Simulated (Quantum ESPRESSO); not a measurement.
# Rh: phonon dispersion

Rh in the cubic space group Fm3̄m, a = 3.830 Å. The plot shows phonons computed with PBE in Quantum ESPRESSO by linear response on a 4 × 4 × 4 mesh of wavevectors (a plane-wave cutoff of 1197 eV and 12 × 12 × 12 k-points).

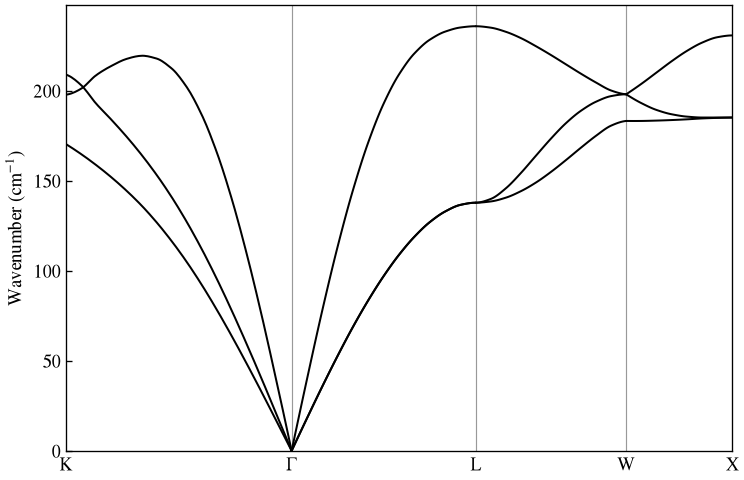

## Read from the plot

1. What do the slopes of the acoustic branches at Γ tell?
2. How many atoms does the primitive cell hold, judging by the number of branches?
3. What is the highest frequency on the path, in cm⁻¹ and in THz?
4. Which of the acoustic branches coincide along a line from Γ?

## Answers

1. Next to Γ, towards K, the slopes of the three acoustic branches are 2.7, 3.3 and 6.2 km/s; these are the speeds of sound in that direction.
2. One: there are 3 branches, three for each atom.
3. 236 cm⁻¹, which is 7.07 THz.
4. Along Γ–L, for example, the two lowest branches coincide: they are the transverse acoustic pair, which reaches 138 cm⁻¹ at L.

Measured cost of this study's runs, whether or not they are used above (PBE, Rh, 1 atom, cutoff 1197.3 eV), all on 8 MPI ranks of Arm Neoverse N1, shared host:

| program | run | k-mesh | q-mesh | wall time |
| --- | --- | --- | --- | --- |
| Quantum ESPRESSO's pw.x | SCF | 12×12×12 | – | 5.7 s |
| Quantum ESPRESSO's ph.x | phonons by linear response | 12×12×12 | 4×4×4 | 19 min |
| Quantum ESPRESSO's epw.x | Wannier functions and couplings on the coarse meshes | 8×8×8 | 4×4×4 | 7.8 min |

Each time is that of one step. Some steps read the files of earlier runs, which need not all be listed here.

[This study's Quantum ESPRESSO runs used version 7.5.]
